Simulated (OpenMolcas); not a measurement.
# Os³⁺ among point charges: CASSCF and CASPT2 levels and susceptibility

Aim: the splitting of the states of Os³⁺ in the field of 5 point charges, its lowest levels with spin-orbit coupling and its magnetic susceptibility.

The numbers are computed with OpenMolcas 26.06 (state-averaged CASSCF and CASPT2, spin-orbit coupling by RASSI with atomic mean-field integrals), except any that are marked as measured or tabulated.

## (1) What is computed

| Item | Value |
| --- | --- |
| Species | Os³⁺ (osmium, Z = 76, 73 electrons) |
| Basis | ANO-RCC-VDZP [7s6p4d2f1g], 68 functions |
| Scalar Hamiltonian | DKH2, point nucleus |
| Inactive shells | 1s 2s 2p 3s 3p 3d 4s 4p 4d 4f 5s 5p |
| Active space | 5 electrons in 5 orbitals (5d) |
| Some configurations of this space | 5d⁵ |
| Orbitals | optimised for each spin and parity, averaged over all roots |

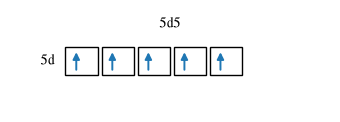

Occupation of the outer shells (arrows by Hund's rule).

The ion sits among 5 point charges of -2 e arranged as a trigonal bipyramid (D3h), 2.12 Å from the ion, with the axial distance 1.950 Å.

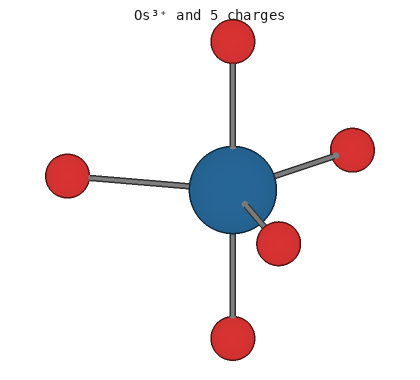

The ion and the point charges (red).

The work runs as a chain of OpenMolcas steps in one folder; each step below is one input file. Labels, J, g values, rates, χT and fits are worked out afterwards by a script from the matrices that RASSI stores.

## (2) GATEWAY and SEWARD: basis and integrals

a.inp reads:

```
&GATEWAY
Coord
1

Os 0.0 0.0 0.0
Basis=ANO-RCC-VDZP
Group=NoSym
NoMove
AngMom=0.0 0.0 0.0
AMFI
XField
5 Angstrom 0
2.120000 0.000000 0.000000 -2.000000
-1.060000 1.835974 0.000000 -2.000000
-1.060000 -1.835974 0.000000 -2.000000
0.000000 0.000000 1.950400 -2.000000
0.000000 0.000000 -1.950400 -2.000000
&SEWARD
```

Started as:

```
> OMP_NUM_THREADS=1 MOLCAS_MEM=1689 MOLCAS_PROJECT=a pymolcas a.inp > a.log
```

Standard output:

```text
Basis set label: OS.ANO-RCC...7S6P4D2F1G.

      Electronic valence basis set:
      ------------------
      Associated Effective Charge  76.000000 au
      Associated Actual Charge     76.000000 au
      Nuclear Model: Point charge

      Shell  nPrim  nBasis  Cartesian Spherical Contaminant
         s      24       7        X
         p      21       6        X
         d      15       4                 X
         f      11       2                 X
         g       4       1                 X
                  Relativistic Douglas-Kroll-Hess integrals:
                    - DKH order of Hamiltonian: 2
                    - DKH order of Properties : 0
                  Atomic mean-field integrals
```

## (3) CASSCF: sextets, 1 root

a.inp reads:

```
&RASSCF
FileOrb=start.orb
Symmetry=1
Spin=6
nActEl=5 0 0
Inactive=34
Ras2=5
CIRoot=1 1 1
SDav=1
CIMx=300
Iter=120 100
PrWF=0.3
OrbListing=Nothing
MaxOrb=0
>>> COPY $Project.JobIph JOB001
```

start.orb holds the contracted functions of the basis, ordered by shell, or the orbitals of the step before.

Standard output, cut to the lines that bear on the results:

```text
[...]
      Number of active orbitals                  5
[...]
      Spin quantum number                      2.5
[...]
      Active orbitals                            5
[...]
      Number of CSFs                             1
      Number of root(s) required                 1
[...]
      Convergence after 14 iterations
[...]
      Natural orbitals and occupation numbers for root  1
      sym 1:   1.000000   1.000000   1.000000   1.000000   1.000000
::    RASSCF root number  1 Total energy: -17243.61187436
```

## (4) CASSCF: quartets, 24 roots

a.inp reads:

```
&RASSCF
FileOrb=start.orb
Symmetry=1
Spin=4
nActEl=5 0 0
Inactive=34
Ras2=5
CIRoot=24 24 1
SDav=24
CIMx=300
Iter=120 100
PrWF=0.3
OrbListing=Nothing
MaxOrb=0
>>> COPY $Project.JobIph JOB002
```

Standard output, cut to the lines that bear on the results:

```text
[...]
      Number of active orbitals                  5
[...]
      Spin quantum number                      1.5
[...]
      Active orbitals                            5
[...]
      Number of CSFs                            24
      Number of root(s) required                24
[...]
      Convergence after 10 iterations
[...]
      Natural orbitals and occupation numbers for root  1
      sym 1:   1.880311   1.000000   0.119423   1.000000   1.000266
      Natural orbitals and occupation numbers for root  2
      sym 1:   1.000000   1.000000   0.119556   1.000000   1.880444
      Natural orbitals and occupation numbers for root  3
      sym 1:   0.975594   1.944971   0.055019   1.024406   1.000010
::    RASSCF root number  1 Total energy: -17243.54273569
::    RASSCF root number  2 Total energy: -17243.54273569
::    RASSCF root number  3 Total energy: -17243.54243196
[...]
::    RASSCF root number 21 Total energy: -17243.40857595
::    RASSCF root number 22 Total energy: -17243.40857595
::    RASSCF root number 23 Total energy: -17243.38251501
::    RASSCF root number 24 Total energy: -17243.38251500
```

## (5) Reference wave functions, doublets, 75 roots

a.inp reads:

```
&RASSCF
FileOrb=start.orb
Symmetry=1
Spin=2
nActEl=5 0 0
Inactive=34
Ras2=5
CIRoot=75 75 1
SDav=75
CIMx=300
Iter=120 100
PrWF=0.3
OrbListing=Nothing
MaxOrb=0
>>> COPY $Project.JobIph JOB003
```

Standard output, cut to the lines that bear on the results:

```text
[...]
      Number of active orbitals                  5
[...]
      Spin quantum number                      0.5
[...]
      Active orbitals                            5
[...]
      Number of CSFs                            75
      Number of root(s) required                75
[...]
      Convergence after 10 iterations
[...]
      Natural orbitals and occupation numbers for root  1
      sym 1:   1.029360   1.481846   0.035973   1.481122   0.971699
      Natural orbitals and occupation numbers for root  2
      sym 1:   0.971699   1.481123   0.035973   1.481846   1.029360
      Natural orbitals and occupation numbers for root  3
      sym 1:   1.341948   1.455686   0.109045   1.434902   0.658419
::    RASSCF root number  1 Total energy: -17243.49310361
::    RASSCF root number  2 Total energy: -17243.49310361
::    RASSCF root number  3 Total energy: -17243.48711471
[...]
::    RASSCF root number 27 Total energy: -17243.42919450
::    RASSCF root number 28 Total energy: -17243.42405643
::    RASSCF root number 29 Total energy: -17243.42309083
::    RASSCF root number 30 Total energy: -17243.42278509
```

## (6) RASSI: spin-orbit coupling between the states

a.inp reads:

```
&RASSI
NrOfJobIphs=3 1 24 75
1
1 2 3 4 5 6 7 8 9 10 11 12 13 14 15 16 17 18 19 20 21 22 23 24
1 2 3 4 5 6 7 8 9 10 11 12 13 14 15 16 17 18 19 20 21 22 23 24 25 26 27
28 29 30 31 32 33 34 35 36 37 38 39 40 41 42 43 44 45 46 47 48 49 50 51
52 53 54 55 56 57 58 59 60 61 62 63 64 65 66 67 68 69 70 71 72 73 74 75
IphNames
JOB001
JOB002
JOB003
EJob
SpinOrbit
DIPRint=1.0
SOCoupling=1000.0
Subsets=2
Property=9
'ANGMOM' 1 'ANGMOM' 2 'ANGMOM' 3 'MLTPL  1' 1 'MLTPL  1' 2 'MLTPL  1' 3
'AMFI' 1 'AMFI' 2 'AMFI' 3
SOProperty=3
'ANGMOM' 1 'ANGMOM' 2 'ANGMOM' 3
```

Standard output:

```text
SPIN-FREE ENERGIES:
  (Shifted by EMIN (a.u.) =     -17243.6118743627)

 SF State       Relative EMIN(au)   Rel lowest level(eV)    D:o, cm**(-1)      L_eff

     1             0.0000000000        0.0000000000              0.0000         0.0
     2             0.0691386744        1.8813591739          15174.1851         3.1
     3             0.0691386749        1.8813591871          15174.1852         3.1
     4             0.0694424029        1.8896240462          15240.8458         3.1
     5             0.0694424039        1.8896240754          15240.8460         3.1
     6             0.1057884613        2.8786506810          23217.8835         3.8
     7             0.1086087953        2.9553958788          23836.8753         3.9
     8             0.1100105572        2.9935397639          24144.5265         3.9
     9             0.1166489012        3.1741783050          25601.4746         3.9
    10             0.1166489012        3.1741783050          25601.4746         3.9
    11             0.1184775319        3.2239378812          26002.8126         3.1
    12             0.1184775319        3.2239378812          26002.8126         3.1
    26             0.1187707556        3.2319169065          26067.1678         5.5
    27             0.1187707556        3.2319169065          26067.1678         5.5
    13             0.1230555391        3.3485118055          27007.5691         2.2
    14             0.1230555398        3.3485118221          27007.5692         2.2
    28             0.1247596520        3.3948830781          27381.5786         5.0
    29             0.1247596529        3.3948831033          27381.5788         5.0
    30             0.1280397067        3.4841379142          28101.4674         4.7
    31             0.1280397067        3.4841379142          28101.4674         4.7
    32             0.1283834165        3.4934907352          28176.9030         4.1
    33             0.1283834165        3.4934907352          28176.9030         4.1
    34             0.1285212247        3.4972406848          28207.1484         4.9
    35             0.1303714392        3.5475875886          28613.2236         4.9
    36             0.1306393145        3.5548768461          28672.0154         3.9
    37             0.1306393145        3.5548768461          28672.0154         3.9
    15             0.1337833291        3.6404298410          29362.0468         1.0
    38             0.1373683703        3.7379837833          30148.8724         3.4
    39             0.1373683703        3.7379837833          30148.8724         3.4
    40             0.1380215651        3.7557581175          30292.2321         4.4
    41             0.1392969877        3.7904641361          30572.1550         3.3
    16             0.1506020214        4.0980897740          33053.3231         2.0
    42             0.1610445950        4.3822466761          35345.2031         4.6
    43             0.1625123040        4.4221850733          35667.3280         5.8
    44             0.1629012223        4.4327680795          35752.6857         5.4
    45             0.1645821068        4.4785072774          36121.5972         5.3
    46             0.1645821068        4.4785072774          36121.5972         5.3
    17             0.1663007717        4.5252745306          36498.8006         2.0
    18             0.1663007717        4.5252745306          36498.8006         2.0
    47             0.1732356145        4.7139812186          38020.8226         4.7
Eigenvalues of complex Hamiltonian:
   -----------------------------------
  (Shifted by EMIN (a.u.) =     -17243.6118743627)

 SO State       Relative EMIN(au)   Rel lowest level(eV)    D:o, cm**(-1)     J-value

     1            -0.0160720331        0.0000000000              0.0000         1.3
     2            -0.0160720331        0.0000000000              0.0000         1.3
     3            -0.0140468679        0.0551075526            444.4724         2.1
     4            -0.0140468679        0.0551075526            444.4724         2.1
     5            -0.0123457427        0.1013975274            817.8262         2.5
     6            -0.0123457427        0.1013975274            817.8262         2.5
     7             0.0393033051        1.5068397166          12153.4819         2.4
     8             0.0393033051        1.5068397166          12153.4819         2.4
     9             0.0453363786        1.6710080106          13477.5885         3.0
    10             0.0453363786        1.6710080106          13477.5885         3.0
    11             0.0459780615        1.6884690913          13618.4216         2.4
    12             0.0459780615        1.6884690913          13618.4216         2.4
    13             0.0567164512        1.9806755604          15975.2258         2.3
    14             0.0567164512        1.9806755604          15975.2258         2.3
    15             0.0569584215        1.9872599087          16028.3321         3.3
    16             0.0569584215        1.9872599087          16028.3321         3.3
    17             0.0640635817        2.1806011664          17587.7345         2.7
    18             0.0640635817        2.1806011664          17587.7345         2.7
    19             0.0664864243        2.2465300723          18119.4870         3.0
    20             0.0664864243        2.2465300723          18119.4870         3.0
    21             0.0710500025        2.3707113606          19121.0766         2.8
    22             0.0710500025        2.3707113606          19121.0766         2.8
    23             0.0811989155        2.6468773541          21348.5056         2.6
    24             0.0811989155        2.6468773541          21348.5056         2.6
    25             0.0872790731        2.8123268689          22682.9459         2.7
    26             0.0872790731        2.8123268689          22682.9459         2.7
    27             0.0875550343        2.8198361558          22743.5124         2.3
    28             0.0875550343        2.8198361558          22743.5124         2.3
    29             0.0886759848        2.8503387735          22989.5326         3.9
    30             0.0886759848        2.8503387735          22989.5326         3.9
    31             0.0897243838        2.8788671649          23219.6296         3.9
    32             0.0897243838        2.8788671649          23219.6296         3.9
    33             0.0929495958        2.9666296523          23927.4818         4.0
    34             0.0929495958        2.9666296523          23927.4818         4.0
    35             0.0944066376        3.0062777816          24247.2655         3.3
    36             0.0944066376        3.0062777816          24247.2655         3.3
    37             0.0967393166        3.0697532093          24759.2294         3.5
    38             0.0967393166        3.0697532093          24759.2294         3.5
    39             0.1012661870        3.1929356280          25752.7626         3.3
    40             0.1012661870        3.1929356280          25752.7626         3.3
    41             0.1017363893        3.2057304842          25855.9601         2.5
Weights of the five most important spin-orbit-free states for each spin-orbit state.

 SO State  Total energy (au)           Spin-free states, spin, and weights
 -------------------------------------------------------------------------------------------------------
    1        -0.016072       1 2.5  0.8236    4 1.5  0.0489    5 1.5  0.0489   14 1.5  0.0192   13 1.5  0.0192
    2        -0.016072       1 2.5  0.8236    4 1.5  0.0489    5 1.5  0.0489   14 1.5  0.0192   13 1.5  0.0192
    3        -0.014047       1 2.5  0.8574    4 1.5  0.0330    5 1.5  0.0330   15 1.5  0.0291   14 1.5  0.0065
    4        -0.014047       1 2.5  0.8574    4 1.5  0.0330    5 1.5  0.0330   15 1.5  0.0291   14 1.5  0.0065
    5        -0.012346       1 2.5  0.8993   15 1.5  0.0440    5 1.5  0.0154    4 1.5  0.0154   17 1.5  0.0065
    6        -0.012346       1 2.5  0.8993   15 1.5  0.0440    5 1.5  0.0154    4 1.5  0.0154   17 1.5  0.0065
    7         0.039303       2 1.5  0.2475    3 1.5  0.2475    1 2.5  0.0852    4 1.5  0.0631    5 1.5  0.0631
    8         0.039303       2 1.5  0.2475    3 1.5  0.2475    1 2.5  0.0852    4 1.5  0.0631    5 1.5  0.0631
    9         0.045336       4 1.5  0.2754    5 1.5  0.2754    1 2.5  0.0878   33 0.5  0.0462   32 0.5  0.0462
   10         0.045336       4 1.5  0.2754    5 1.5  0.2754    1 2.5  0.0878   33 0.5  0.0462   32 0.5  0.0462
   11         0.045978       2 1.5  0.4548    3 1.5  0.4548    8 1.5  0.0136   35 0.5  0.0130   34 0.5  0.0124
   12         0.045978       2 1.5  0.4548    3 1.5  0.4548    8 1.5  0.0136   35 0.5  0.0130   34 0.5  0.0124
```

Time for these steps: 32 s (1 thread of Arm Neoverse V1, shared host).

Spin-free states, with their symmetry labels:

```
state  degeneracy  E (cm-1)  free-ion L (%)
  6A1           1         0         S (100)
   4E           2     15174          G (40)
   4E           2     15241          G (60)
  4A1           1     23218          G (98)
  4A2           1     23837          G (96)
  4A1           1     24145          G (96)
   4E           2     25601          G (98)
   4E           2     26003          G (52)
   2E           2     26067          I (63)
   4E           2     27008          D (54)
   2E           2     27382          I (58)
   2E           2     28101          G (46)
   2E           2     28177          F (40)
  2A1           1     28207          I (54)
  2A2           1     28613          I (53)
   2E           2     28672          D (33)
  4A2           1     29362         P (100)
   2E           2     30149          D (32)
  2A1           1     30292          I (51)
  2A2           1     30572          F (78)
  4A1           1     33053          D (98)
  2A1           1     35345          I (58)
  2A2           1     35667         I (100)
  2A1           1     35753          I (84)
```

With spin-orbit coupling:

```csv
E (cm-1),Degeneracy,Label,2S+1,g
0.0,2,E1/2,6,0.00 0.00 9.60
444.5,2,E3/2,6,0.00 0.00 5.77
817.8,2,E1/2,6,1.94 5.85 5.85
12153,2,E1/2,4,0.21 0.21 6.30
13478,2,E3/2,4,0.00 0.00 3.88
13618,2,E1/2,4,0.25 0.25 9.66
15975,2,E3/2,4,0.00 0.00 2.23
16028,2,E1/2,4,0.19 1.94 1.94
17588,2,E1/2,4,0.01 0.01 7.52
18119,2,E1/2,4,2.17 2.17 3.13
19121,2,E1/2,4,0.89 0.89 1.27
21349,2,E3/2,2,0.00 0.00 10.47
22683,2,E1/2,4,0.06 0.06 3.56
22744,2,,2,0.04 0.04 12.23
22990,2,E3/2,4,0.00 0.00 2.25
23220,2,E1/2,4,1.42 2.71 2.71
23927,2,E3/2,4,0.00 0.00 4.43
24247,2,E1/2,4,0.29 0.29 7.99
24759,2,E1/2,4,0.32 0.32 6.18
25753,2,E1/2,4,0.01 0.01 4.91
25856,2,E3/2,4,0.00 0.00 3.46
25924,2,E1/2,4,0.45 0.47 0.47
26446,2,E1/2,4,1.52 2.34 2.34
26546,2,E3/2,4,0.00 0.00 2.98
```

The table of states holds 24 of 67 computed; the rest, higher up, is left out. Labels of spin-orbit levels are those of the rotation subgroup (D3 for D3h). Principal g values are given for doublets only; a zero marks a field direction without first-order Zeeman splitting.

Powder χT (cm³ K/mol): 2.89 at 2 K, 2.90 at 5 K, 2.92 at 10 K, 2.95 at 20 K, 3.06 at 50 K, 3.25 at 100 K, 3.41 at 150 K, 3.54 at 200 K, 3.64 at 250 K, 3.72 at 300 K.

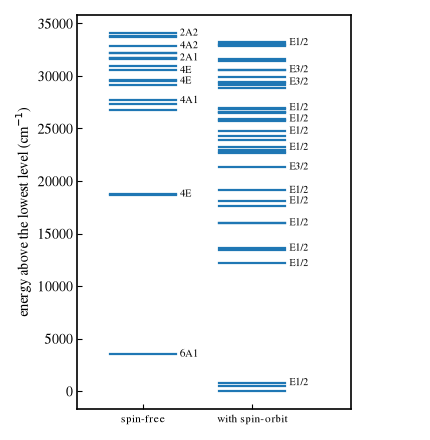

The states in the field without (left) and with (right) spin-orbit coupling.

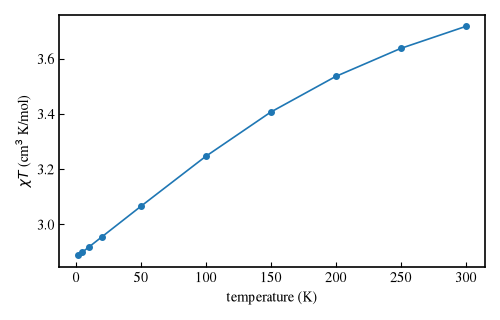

χT against temperature.

Orbitals of the lowest block (energies include the constant potential of the surroundings):

```
shell     space  energy (hartree)  mean occupation  ⟨r²⟩ (bohr²)
   1s  inactive        -2722.3515            2.000      0.000402
   2s  inactive         -478.6317            2.000       0.00656
   2p  inactive         -418.4579            6.000       0.00546
   3s  inactive         -112.6822            2.000        0.0428
   3p  inactive          -94.5835            6.000        0.0435
   3d  inactive          -73.4307           10.000        0.0364
   4s  inactive          -23.9170            2.000         0.211
   4p  inactive          -17.8412            6.000         0.239
   4d  inactive           -9.9672           10.000         0.277
   4f  inactive           -1.2022           14.000         0.371
   5s  inactive           -2.5434            2.000          1.17
   5p  inactive           -0.8632            6.000          1.53
   5d      RAS2                              5.000          3.26
```

[end of part 1 of 2]
